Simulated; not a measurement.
# The band structure of WS₂, by element

Two layers of WS₂, a = 3.119 Å in the plane. Computed with PBEsol and spin–orbit coupling (a plane-wave cutoff of 420 eV and 12 × 12 × 1 k-points). The size of the dots shows how much of each state lies on each element, as shares of the weight projected on atoms.

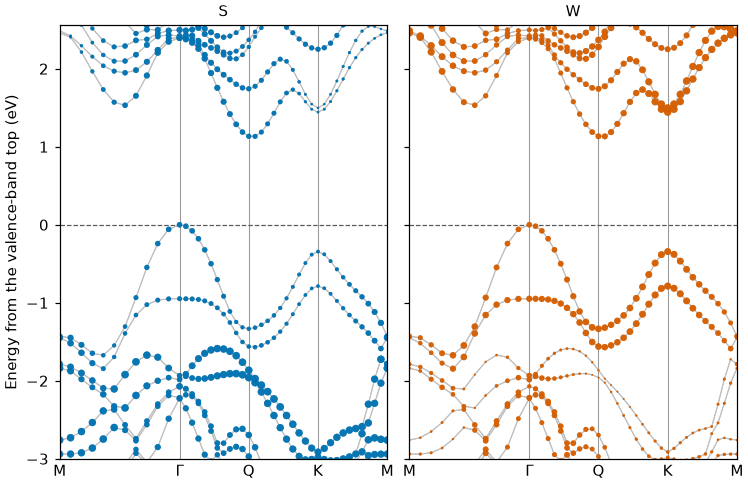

At the valence-band top, at Γ, 50 % of the weight lies on S and 50 % on W. At the conduction-band bottom, at Q, 58 % of the weight lies on W and 42 % on S. On the lines shown, the highest filled state is at Γ, the lowest empty one at Q. The gap between them is 1.13 eV and indirect; the smallest vertical gap is 1.79 eV, at K. Gaps from PBEsol tend to fall short of measured ones, often by a third or more.

Cost of the run (SCF and bands, PBEsol+D3(BJ), spin-orbit, WS2, 6 atoms, k-mesh 12×12×1, cutoff 420 eV): 67 s of wall time on 4 threads of Arm Neoverse V2, shared host.
